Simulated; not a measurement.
## Run report: ScCd, elastic-constant calculation

The run: elastic-constant calculation of ScCd (Pm-3m, 2 atoms in the cell). Method and program: DFT, LDA, plane waves, PAW, no spin polarisation.

The structure derives from a Materials Project entry. Figures and captions count atoms from 1; the log counts them from 0 in places.

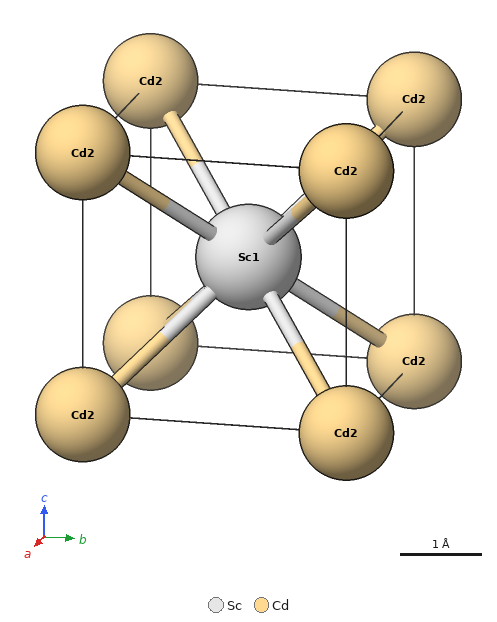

*The structure as given in the input (ball-and-stick view of the cell of the calculation, seen slightly off an axis; atoms are numbered from 1 in the order of the input). An atom can appear more than once, as a periodic image.*

Near neighbours in the periodic cell (some may lie outside the picture): Sc has 8 Cd at 2.92 Å; Cd has 8 Sc at 2.92 Å.

Input file
```yaml
crystal:
  lattice:
    - [3.37703333025, 0.0, 0.0]
    - [0.0, 3.37703333025, 0.0]
    - [0.0, 0.0, 3.37703333025]
  atoms:
    - { symbol: Sc, position: [0.5, 0.5, 0.5] }
    - { symbol: Cd, position: [0.0, 0.0, 0.0] }
kpoints:
  mp_grid: { grid: [14, 14, 14] }
scf:
  occupations: { method: fermi_dirac, width: 0.1 }
  lower_state_search: full
hamiltonian:
  xc: lda
  pseudopotentials: { kind: paw }
elastic:
  mode: relaxed_ion
  stencil: two_point
  amplitude: 0.005
```

Command:
```bash
dft run input.yaml --threads 1 --pin off --max-ram 2560MiB --backend cpu --events-out ev --progress --plain --runs-dir out
```

What the program printed
```
the run goes by scf.lower_state_search full: where its kind and settings allow, a search for a lower-energy state can add stability tests and further SCF calculations, which can take many times as long as the SCF (see the manual's entry of the key); standard usually adds fewer, off none
Engine: dft, aarch64-unknown-linux-gnu
Pseudopotentials: kind: paw
Pseudopotential: Sc, paw, valence charge 11, recommended cutoff 420 eV (normal), Sc.paw
Pseudopotential: Cd, paw, valence charge 20, recommended cutoff 420 eV (normal), Cd.paw
Functional definition: SPW92
  exchange = slater_x
  correlation = pw_c
Crystal: 2 atoms, lattice volume = 38.513 Å³
Basis set: ecut = 420 eV, 739 PW (Γ)
Bands: 20, of which v1, the nominal top of the filled ones, is band 16 counted from 1 (15 counted from 0)
Symmetry: 48 space group operations
Space group: Pm-3m (ITA 221), of the structure as read, at distance tolerance 3.4e-5 Å
k-points: 120 of 2744
Non-local potential: Sc, projectors of the file, l = 0: 3, l = 1: 2, l = 2: 3, l = 3: 1
Non-local potential: Cd, projectors of the file, l = 0: 3, l = 1: 2, l = 2: 2, l = 3: 1
PAW form: soft (Blöchl's): semilocal exchange-correlation on the pseudo side does not see the compensation charge
PAW frozen core: Sc, regenerated for the run's functional, and the local potential with it (the file was generated under x = pbe(κ = 0.804, μ = 0.2195149727645171), c = pbe(β = 0.06672455060314922))
PAW frozen core: Cd, regenerated for the run's functional, and the local potential with it (the file was generated under x = pbe(κ = 0.804, μ = 0.2195149727645171), c = pbe(β = 0.06672455060314922))
PAW one-centre angular grid: Sc, 590 points (default); XC on 64 Gauss nodes
PAW one-centre angular grid: Cd, 590 points (default); XC on 64 Gauss nodes
Initial density: superposition of atomic densities (neutral atoms: chi_scale 0, normalization atom), corrected by the library's trained network
Initial wavefunctions: pseudopotential atomic-orbital guess
Functional: x = slater, c = lda
SCF iter   1: F=—  HF=-10207.621243 eV  |F-HF|=—  |Δ(HF+E_count)|=         —  Δρ=8.77e-3  dr2=1.92e-2  ethr=1.77e-3  ⟨swp⟩=4.0  Hψ=9129  notcnv=0
preconditioner: auto → Kerker (q_TF=auto, 2.631 Å⁻¹)  [metal: Δε(μ)=0.006 eV  Ē_g=8.830 eV  σ=0.100 eV  W_gap=0.02  n_scr=18 (ndim 8)  ℏωp=23.2 eV  f_vac=0.000  D(μ)=2.09/eV (n_scr^D=18)]
SCF iter   2: F=—  HF=-10207.615941 eV  |F-HF|=—  |Δ(HF+E_count)|=   5.30e-3  Δρ=3.19e-3  dr2=1.96e-3  ethr=6.20e-5  ⟨swp⟩=2.1  Hψ=4350  notcnv=0
SCF iter   3: F=—  HF=-10207.615586 eV  |F-HF|=—  |Δ(HF+E_count)|=   3.55e-4  Δρ=1.04e-3  dr2=1.30e-4  ethr=6.31e-6  ⟨swp⟩=2.1  Hψ=3359  notcnv=0
SCF iter   4: F=—  HF=-10207.615615 eV  |F-HF|=—  |Δ(HF+E_count)|=   2.89e-5  Δρ=1.88e-4  dr2=8.13e-6  ethr=4.19e-7  ⟨swp⟩=2.5  Hψ=3254  notcnv=0
SCF iter   5: F=—  HF=-10207.615634 eV  |F-HF|=—  |Δ(HF+E_count)|=   1.98e-5  Δρ=5.02e-5  dr2=1.17e-6  ethr=2.62e-8  ⟨swp⟩=2.0  Hψ=3971  notcnv=0
SCF iter   6: F=—  HF=-10207.615626 eV  |F-HF|=—  |Δ(HF+E_count)|=   8.48e-6  Δρ=1.20e-5  dr2=4.15e-8  ethr=3.77e-9  ⟨swp⟩=2.0  Hψ=2732  notcnv=0
SCF iter   7: F=—  HF=-10207.615626 eV  |F-HF|=—  |Δ(HF+E_count)|=   9.15e-9  Δρ=1.79e-6  dr2=1.15e-9  ethr=1.34e-10  ⟨swp⟩=2.1  Hψ=3809  notcnv=0
SCF iter   8: F=—  HF=-10207.615626 eV  |F-HF|=—  |Δ(HF+E_count)|=  5.28e-11  Δρ=2.45e-7  dr2=1.81e-11  ethr=3.70e-12  ⟨swp⟩=2.1  Hψ=2847  notcnv=0
SCF iter   9: F=—  HF=-10207.615626 eV  |F-HF|=—  |Δ(HF+E_count)|=    0.00e0  Δρ=4.40e-8  dr2=7.03e-13  ethr=5.83e-14 (applied; sched 1.00e-12)  ⟨swp⟩=2.0  Hψ=3181  notcnv=0
SCF iter  10: F=-10207.615626 eV  HF=-10207.615626 eV  |F-HF|=1.82e-12  |Δ(HF+E_count)|=  1.82e-12  Δρ=7.96e-9  dr2=2.32e-14  ethr=1.00e-12  ⟨swp⟩=3.7  Hψ=6854  notcnv=0
SCF 1 converged in 10 iterations: F = -10207.615626 eV  dr2 = 2.32e-14
  greatest PAW one-centre occupation: 1.000 electrons in one spin orbital (limit 2), on the Cd atom at site 1 (counted from 0), in its partial waves of l = 0
Crystal: 2 atoms, lattice volume = 38.320 Å³
Symmetry: 16 space group operations
k-points: 288 of 2744
Initial density: handed on by an earlier stage of this run
Initial wavefunctions: those handed on with the density
iter 1 solved again at ethr=7.34e-7 eV; its pass at ethr=3.10e-3 eV (dr2=2.27e-4 eV) is discarded
SCF iter   1: F=—  HF=-10207.609249 eV  |F-HF|=—  |Δ(HF+E_count)|=         —  Δρ=6.30e-4  dr2=2.50e-4  ethr=7.34e-7  ⟨swp⟩=2.1  Hψ=28791  notcnv=0
preconditioner: auto → Kerker (q_TF=auto, 2.634 Å⁻¹)  [metal: Δε(μ)=0.003 eV  Ē_g=8.881 eV  σ=0.100 eV  W_gap=0.01  n_scr=10 (ndim 8)  ℏωp=23.2 eV  f_vac=0.000  D(μ)=2.16/eV (n_scr^D=18)]
SCF iter   2: F=—  HF=-10207.609194 eV  |F-HF|=—  |Δ(HF+E_count)|=   5.51e-5  Δρ=2.64e-4  dr2=5.06e-5  ethr=7.34e-7  ⟨swp⟩=2.1  Hψ=7644  notcnv=0
SCF iter   3: F=—  HF=-10207.609178 eV  |F-HF|=—  |Δ(HF+E_count)|=   1.66e-5  Δρ=1.03e-4  dr2=7.41e-6  ethr=1.63e-7  ⟨swp⟩=2.0  Hψ=6816  notcnv=0
SCF iter   4: F=—  HF=-10207.609180 eV  |F-HF|=—  |Δ(HF+E_count)|=   1.83e-6  Δρ=2.93e-5  dr2=3.28e-7  ethr=2.39e-8  ⟨swp⟩=2.0  Hψ=7925  notcnv=0
SCF iter   5: F=—  HF=-10207.609180 eV  |F-HF|=—  |Δ(HF+E_count)|=   9.13e-7  Δρ=7.93e-6  dr2=1.94e-8  ethr=1.06e-9  ⟨swp⟩=2.0  Hψ=7946  notcnv=0
SCF iter   6: F=—  HF=-10207.609180 eV  |F-HF|=—  |Δ(HF+E_count)|=   4.55e-9  Δρ=1.90e-6  dr2=1.40e-9  ethr=6.24e-11  ⟨swp⟩=2.0  Hψ=9935  notcnv=0
SCF iter   7: F=—  HF=-10207.609180 eV  |F-HF|=—  |Δ(HF+E_count)|=  3.87e-10  Δρ=5.02e-7  dr2=1.09e-10  ethr=4.52e-12  ⟨swp⟩=2.0  Hψ=9306  notcnv=0
SCF iter   8: F=—  HF=-10207.609180 eV  |F-HF|=—  |Δ(HF+E_count)|=  1.64e-11  Δρ=1.09e-7  dr2=5.13e-12  ethr=3.50e-13 (applied; sched 1.00e-12)  ⟨swp⟩=2.4  Hψ=7845  notcnv=0
SCF iter   9: F=—  HF=-10207.609180 eV  |F-HF|=—  |Δ(HF+E_count)|=    0.00e0  Δρ=2.44e-8  dr2=1.73e-13  ethr=1.66e-14 (applied; sched 1.00e-12)  ⟨swp⟩=2.0  Hψ=7905  notcnv=0
SCF iter  10: F=-10207.609180 eV  HF=-10207.609180 eV  |F-HF|=1.82e-12  |Δ(HF+E_count)|=    0.00e0  Δρ=5.13e-9  dr2=8.94e-15  ethr=1.00e-12  ⟨swp⟩=3.1  Hψ=16095  notcnv=0
SCF 2 converged in 10 iterations: F = -10207.609180 eV  dr2 = 8.94e-15
Crystal: 2 atoms, lattice volume = 38.705 Å³
Basis set: ecut = 420 eV, 747 PW (Γ)
iter 1 solved again at ethr=2.18e-10 eV; its pass at ethr=3.10e-3 eV (dr2=6.76e-8 eV) is discarded
SCF iter   1: F=—  HF=-10207.621325 eV  |F-HF|=—  |Δ(HF+E_count)|=         —  Δρ=1.03e-5  dr2=6.69e-8  ethr=2.18e-10  ⟨swp⟩=2.1  Hψ=28063  notcnv=0
preconditioner: auto → Kerker (q_TF=auto, 2.629 Å⁻¹)  [metal: Δε(μ)=0.006 eV  Ē_g=8.848 eV  σ=0.100 eV  W_gap=0.02  n_scr=14 (ndim 8)  ℏωp=23.1 eV  f_vac=0.000  D(μ)=2.14/eV (n_scr^D=18)]
SCF iter   2: F=—  HF=-10207.621325 eV  |F-HF|=—  |Δ(HF+E_count)|=   1.19e-8  Δρ=4.69e-6  dr2=1.54e-8  ethr=2.16e-10  ⟨swp⟩=2.0  Hψ=6846  notcnv=0
SCF iter   3: F=—  HF=-10207.621325 eV  |F-HF|=—  |Δ(HF+E_count)|=   3.90e-9  Δρ=1.54e-6  dr2=1.86e-9  ethr=4.95e-11  ⟨swp⟩=2.0  Hψ=6414  notcnv=0
SCF iter   4: F=—  HF=-10207.621325 eV  |F-HF|=—  |Δ(HF+E_count)|=  6.18e-10  Δρ=4.86e-7  dr2=9.19e-11  ethr=6.00e-12  ⟨swp⟩=2.2  Hψ=7447  notcnv=0
SCF iter   5: F=—  HF=-10207.621325 eV  |F-HF|=—  |Δ(HF+E_count)|=  2.55e-11  Δρ=1.37e-7  dr2=6.98e-12  ethr=2.96e-13 (applied; sched 1.00e-12)  ⟨swp⟩=2.0  Hψ=8065  notcnv=0
SCF iter   6: F=—  HF=-10207.621325 eV  |F-HF|=—  |Δ(HF+E_count)|=  3.64e-12  Δρ=4.30e-8  dr2=6.60e-13  ethr=2.25e-14 (applied; sched 1.00e-12)  ⟨swp⟩=2.0  Hψ=9930  notcnv=0
SCF iter   7: F=-10207.621325 eV  HF=-10207.621325 eV  |F-HF|=0.00e0  |Δ(HF+E_count)|=    0.00e0  Δρ=7.63e-9  dr2=2.68e-14  ethr=1.00e-12  ⟨swp⟩=4.0  Hψ=16768  notcnv=0
SCF 3 converged in 7 iterations: F = -10207.621325 eV  dr2 = 2.68e-14
Basis set: ecut = 420 eV, 741 PW (Γ)
Symmetry: 8 space group operations
k-points: 456 of 2744
iter 1 solved again at ethr=5.45e-8 eV; its pass at ethr=3.10e-3 eV (dr2=1.69e-5 eV) is discarded
SCF iter   1: F=—  HF=-10207.615391 eV  |F-HF|=—  |Δ(HF+E_count)|=         —  Δρ=1.76e-4  dr2=6.22e-6  ethr=5.45e-8  ⟨swp⟩=2.0  Hψ=45236  notcnv=0
preconditioner: auto → Kerker (q_TF=auto, 2.631 Å⁻¹)  [metal: Δε(μ)=0.001 eV  Ē_g=8.872 eV  σ=0.100 eV  W_gap=0.00  n_scr=16 (ndim 8)  ℏωp=23.2 eV  f_vac=0.000  D(μ)=2.14/eV (n_scr^D=18)]
SCF iter   2: F=—  HF=-10207.615399 eV  |F-HF|=—  |Δ(HF+E_count)|=   7.30e-6  Δρ=1.05e-4  dr2=2.46e-6  ethr=2.01e-8  ⟨swp⟩=1.0  Hψ=9120  notcnv=0
SCF iter   3: F=—  HF=-10207.615389 eV  |F-HF|=—  |Δ(HF+E_count)|=   9.87e-6  Δρ=1.20e-5  dr2=4.90e-8  ethr=7.94e-9  ⟨swp⟩=1.2  Hψ=9242  notcnv=0
SCF iter   4: F=—  HF=-10207.615389 eV  |F-HF|=—  |Δ(HF+E_count)|=   1.04e-8  Δρ=2.28e-6  dr2=1.45e-9  ethr=1.58e-10  ⟨swp⟩=2.3  Hψ=13772  notcnv=0
SCF iter   5: F=—  HF=-10207.615389 eV  |F-HF|=—  |Δ(HF+E_count)|=  2.44e-10  Δρ=6.43e-7  dr2=1.22e-10  ethr=4.67e-12  ⟨swp⟩=2.3  Hψ=14040  notcnv=0
SCF iter   6: F=—  HF=-10207.615389 eV  |F-HF|=—  |Δ(HF+E_count)|=  2.18e-11  Δρ=1.68e-7  dr2=6.77e-12  ethr=3.94e-13 (applied; sched 1.00e-12)  ⟨swp⟩=2.0  Hψ=14748  notcnv=0
SCF iter   7: F=—  HF=-10207.615389 eV  |F-HF|=—  |Δ(HF+E_count)|=    0.00e0  Δρ=4.11e-8  dr2=3.33e-13  ethr=2.19e-14 (applied; sched 1.00e-12)  ⟨swp⟩=2.0  Hψ=15761  notcnv=0
SCF iter   8: F=-10207.615389 eV  HF=-10207.615389 eV  |F-HF|=0.00e0  |Δ(HF+E_count)|=    0.00e0  Δρ=9.44e-9  dr2=1.56e-14  ethr=1.00e-12  ⟨swp⟩=3.7  Hψ=25900  notcnv=0
SCF 4 converged in 8 iterations: F = -10207.615389 eV  dr2 = 1.56e-14
iter 1 solved again at ethr=9.95e-11 eV; its pass at ethr=3.10e-3 eV (dr2=3.08e-8 eV) is discarded
SCF iter   1: F=—  HF=-10207.615389 eV  |F-HF|=—  |Δ(HF+E_count)|=         —  Δρ=8.45e-6  dr2=3.12e-8  ethr=9.95e-11  ⟨swp⟩=2.0  Hψ=44223  notcnv=0
preconditioner: auto → Kerker (q_TF=auto, 2.631 Å⁻¹)  [metal: Δε(μ)=0.001 eV  Ē_g=8.873 eV  σ=0.100 eV  W_gap=0.00  n_scr=16 (ndim 8)  ℏωp=23.2 eV  f_vac=0.000  D(μ)=2.14/eV (n_scr^D=18)]
SCF iter   2: F=—  HF=-10207.615389 eV  |F-HF|=—  |Δ(HF+E_count)|=   5.26e-9  Δρ=4.40e-6  dr2=8.78e-9  ethr=9.95e-11  ⟨swp⟩=1.6  Hψ=9539  notcnv=0
SCF iter   3: F=—  HF=-10207.615389 eV  |F-HF|=—  |Δ(HF+E_count)|=   1.90e-9  Δρ=1.25e-6  dr2=7.75e-10  ethr=2.83e-11  ⟨swp⟩=1.6  Hψ=9582  notcnv=0
SCF iter   4: F=—  HF=-10207.615389 eV  |F-HF|=—  |Δ(HF+E_count)|=  1.69e-10  Δρ=3.59e-7  dr2=4.06e-11  ethr=2.50e-12  ⟨swp⟩=2.4  Hψ=12594  notcnv=0
SCF iter   5: F=—  HF=-10207.615389 eV  |F-HF|=—  |Δ(HF+E_count)|=  9.09e-12  Δρ=8.58e-8  dr2=1.66e-12  ethr=1.31e-13 (applied; sched 1.00e-12)  ⟨swp⟩=2.1  Hψ=14166  notcnv=0
SCF iter   6: F=—  HF=-10207.615389 eV  |F-HF|=—  |Δ(HF+E_count)|=  1.82e-12  Δρ=2.14e-8  dr2=1.09e-13  ethr=5.35e-15 (applied; sched 1.00e-12)  ⟨swp⟩=2.1  Hψ=15727  notcnv=0
SCF iter   7: F=-10207.615389 eV  HF=-10207.615389 eV  |F-HF|=3.64e-12  |Δ(HF+E_count)|=  1.82e-12  Δρ=4.23e-9  dr2=3.80e-15  ethr=1.00e-12  ⟨swp⟩=3.1  Hψ=23639  notcnv=0
SCF 5 converged in 7 iterations: F = -10207.615389 eV  dr2 = 3.80e-15
SCF converged after 10 iterations
Free energy (F): -10207.615626 eV
Harris-Foulkes:  -10207.615626 eV  (|F-HF|=1.82e-12)
Internal energy: -10207.546542 eV  (E = F + TS)
E sigma→0 (E₀):  -10207.581084 eV
Entropy (-TS):   -0.069084 eV (-34.542 meV/atom)
Fermi energy:    14.306249 eV
--- Per-component energies (eV) ---
  E_band       = -510.659976
  E_kinetic    = 769.647077
  E_local      = -3728.002987  (includes V_loc(G=0)·N_el)
  E_nonlocal   = 124.117326
  E_hartree    = 1665.353706
  E_xc         = -281.878007
  E_vxc        = -354.177631  (∫ρ·V_xc dr)
  E_paw        = -4853.991157  (= ΣΔE_a)
  E_vpaw       = -652.951200  (= ΣTr[D̂ρ^β])
  E_aug_tail   = 0.000019  (compensation charges beyond the density's cutoff)
  E_ewald      = -3903.864010
  E_core_change = 1.071492  (= ΣΔE_core)
  E_smearing   = -0.069084  (= −TS)
  E_closure    = 0.000000  (closes the sum)
  Σ components = -10207.615626   (vs F -10207.615626, Δ=0.00e0)
--- Forces (eV/Å), atoms counted from 1 ---
  atom   1  Sc     0.00000000    -0.00000000     0.00000000
  atom   2  Cd    -0.00000000     0.00000000     0.00000000
  max |Σ_I F_I| component: 2.84e-29 eV/Å
--- Stress (GPa, compression-positive) ---
        5.049794       0.000000       0.000000
        0.000000       5.049794       0.000000
        0.000000       0.000000       5.049794
  P = ⅓ Tr σ = 5.0498 GPa (50.498 kbar)
--- Band table (eV; the first three rows and the last of 120) ---
  k-point 0: bands = ["-88.2737", "-49.3877", "-49.3877", "-49.3877", "-34.8085", "-13.6629", "-13.6629", "-13.6629", "5.1348", "5.1348", "5.7379", "5.7379", "5.7379", "6.4085", "14.5041", "14.5041", "17.1416", "17.1416", "17.1416", "19.7959"]
  k-point 1: bands = ["-88.2737", "-49.3880", "-49.3877", "-49.3877", "-34.8077", "-13.6720", "-13.6623", "-13.6623", "5.1414", "5.1599", "5.7304", "5.7304", "5.7406", "6.4886", "14.4804", "14.4995", "16.9745", "16.9745", "17.1346", "19.4417"]
  k-point 2: bands = ["-88.2736", "-49.3890", "-49.3876", "-49.3876", "-34.8056", "-13.6973", "-13.6606", "-13.6606", "5.1597", "5.2282", "5.7094", "5.7094", "5.7481", "6.7297", "14.3577", "14.4864", "16.6035", "16.6035", "17.1150", "18.6994"]
  k-point 119: bands = ["-88.2729", "-49.3934", "-49.3934", "-49.3934", "-34.7652", "-13.7987", "-13.7987", "-13.7987", "5.3277", "5.3277", "5.3277", "6.1186", "6.1186", "12.5197", "12.5197", "12.5197", "15.9739", "17.8516", "17.8516", "19.6543"]
--- Elastic constants: 2 strain directions × 2 members + reference (group order 48) ---
  dense FFT box of the reference and of every strained cell: 24×24×24
  strains applied: 11, 23; error gains: componentwise 1.00 (the most a stress slope's error grows in a printed constant), spectral 1.73 (1 for all six strains in a standard setting)
  C = ∂σ_k/∂η_j (tension-positive GPa; Voigt order 11 22 33 23 13 12):
       124.688     95.862     95.862     -0.000     -0.000     -0.000
        95.862    124.688     95.862     -0.000     -0.000     -0.000
        95.862     95.862    124.688     -0.000     -0.000     -0.000
        -0.000     -0.000     -0.000     76.804      0.000      0.000
         0.000      0.000     -0.000     -0.000     76.804      0.000
         0.000     -0.000      0.000      0.000      0.000     76.804
  reference stress σ⁰ (GPa):     -5.050     -5.050     -5.050     -0.000     -0.000     -0.000
  C* (energy form; C + prestress term) asymmetry max|C*_kj − C*_jk| = 5.684e-14 GPa — a small one proves nothing (zero by symmetry where the batch's group is 432, −43m or m−3m); a large one is finite-difference/SCF noise where every solve meets its electron count
  moduli (Voigt/Reuss/Hill, GPa): K = 105.47/105.47/105.47   G = 51.85/28.12/39.98   E = 106.49   ν = 0.332
  mechanically stable: yes (min eigenvalue of sym C = 28.83 GPa)
  strain η (Voigt 11):  stress-route row diagonal C_11 = 124.69 GPa, energy-path curvature d²(F+E_count+ΔE)/dδ²/Ω₀ = 124.69 GPa
         δ    σ_11 (GPa)             F (eV)   n_scf  n_hpsi   n_pw
    -5.000e-3      -5.6818      -10207.6091804      10  114226    768   relax 0 steps, max|allowed force component| 9.47e-30 eV/Å
     5.000e-3      -4.4350      -10207.6213248       7   87549    776   relax 0 steps, max|allowed force component| 1.48e-30 eV/Å
  strain η (Voigt 23):  stress-route row diagonal C_44 = 76.80 GPa, energy-path curvature d²(F+E_count+ΔE)/dδ²/Ω₀ = 79.34 GPa
         δ    σ_23 (GPa)             F (eV)   n_scf  n_hpsi   n_pw
    -5.000e-3      -0.3840      -10207.6153889       8  154187    768   relax 0 steps, max|allowed force component| 7.89e-29 eV/Å
     5.000e-3       0.3840      -10207.6153889       7  135844    768   relax 0 steps, max|allowed force component| 8.13e-29 eV/Å
```

File elastic.tsv
```
# convention: tension-positive GPa; Voigt order 11 22 33 23 13 12; engineering shear strains; stresses and constants hold the Pulay correction, whose part of sigma0, of c and of each member's stress the lines and columns named pulay_correction_..._gpa give (of
# sigma0_gpa = -5.0497942050e0 -5.0497942050e0 -5.0497942050e0 -0.0000000000e0 -2.3161111831e-17 -0.0000000000e0
# pulay_correction_sigma0_gpa = -1.9206212110e-2 -1.9206212110e-2 -1.9206212110e-2 5.6545683180e-21 5.6545683180e-21 -2.2618273272e-20
# published_state_doubts = stability_check_not_made
# c_energy_asymmetry_gpa = 5.6843418861e-14
# group_order = 48
# error_gain_componentwise = 1.0000000000e0	error_gain_spectral = 1.7320508076e0
# k_voigt_gpa = 1.0547068162e2	k_reuss_gpa = 1.0547068162e2	k_hill_gpa = 1.0547068162e2
# g_voigt_gpa = 5.1847208989e1	g_reuss_gpa = 2.8117180160e1	g_hill_gpa = 3.9982194574e1
# youngs_gpa = 1.0649034028e2	poisson = 3.3172205040e-1
# min_eigenvalue_gpa = 2.8825395526e1	stable = true
# k	c_k1_gpa	c_k2_gpa	c_k3_gpa	c_k4_gpa	c_k5_gpa	c_k6_gpa	c_energy_k1_gpa	c_energy_k2_gpa	c_energy_k3_gpa	c_energy_k4_gpa	c_energy_k5_gpa	c_energy_k6_gpa	pulay_correction_c_k1_gpa	pulay_correction_c_k2_gpa	pulay_correction_c_k3_gpa	pulay_correction_c_k4_gpa	pu
```

Summary

| quantity | value |
| --- | --- |
| outcome | converged |
| space group (tolerance 0.01 Å) | Pm-3m (221) |
| electrons treated | 31 |
| free energy | −10207.6156 eV |
| Fermi energy | 14.306 eV |
| pressure | 5.05 GPa |
| largest force (length of the vector) | under 0.001 eV/Å |
| hardware | 1 thread of Arm Neoverse V2, 24 GiB of memory available, shared host |
| wall time | 50 s |
| peak memory | 0.56 GiB |

Settings chosen away from the usual ones: scf.lower_state_search = "full". Warnings of the run: the state was not tested for a lower one. The cell is under a pressure of 5.0 GPa at this level, so it is not at its equilibrium volume.
